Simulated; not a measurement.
# RbCl: vibrational heat capacity

RbCl, cubic, space group Fm3̄m (No. 225), with a = 6.377 Å. The phonons behind the curve were computed with LDA from displaced atoms in supercells that cover a 6 × 6 × 6 mesh of wavevectors (a plane-wave cutoff of 420 eV and 6 × 6 × 6 k-points for the unit cell), at the computed lattice constants.

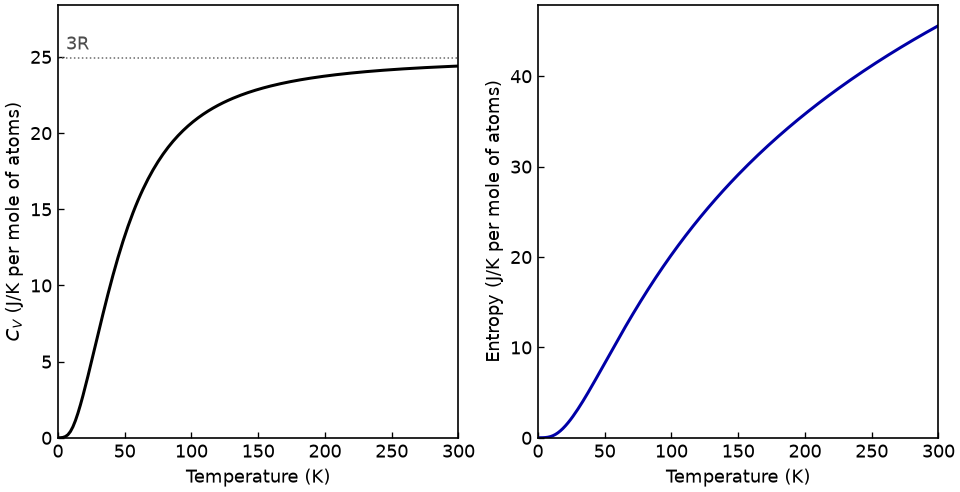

At 300 K the heat capacity is 24.4 J/K per mole of atoms, 98 % of the classical 3R = 24.9. Half of 3R is reached at 47 K and 90 % at 136 K. The highest phonon frequency is 183 cm⁻¹, which corresponds to 263 K: far below that temperature the stiffest modes are hardly excited. The vibrational entropy at 300 K is 45.6 J/K per mole of atoms. All of this is harmonic, at constant volume.

The run (finite-displacement phonons and thermal conductivity, LDA, RbCl, 2 atoms in the unit cell, k-mesh 6×6×6, cutoff 420 eV, q-mesh 6×6×6, third-order supercell 3×3×3, dense mesh 17×17×17) took 13 min on 16 threads of Arm Neoverse V2, shared host.
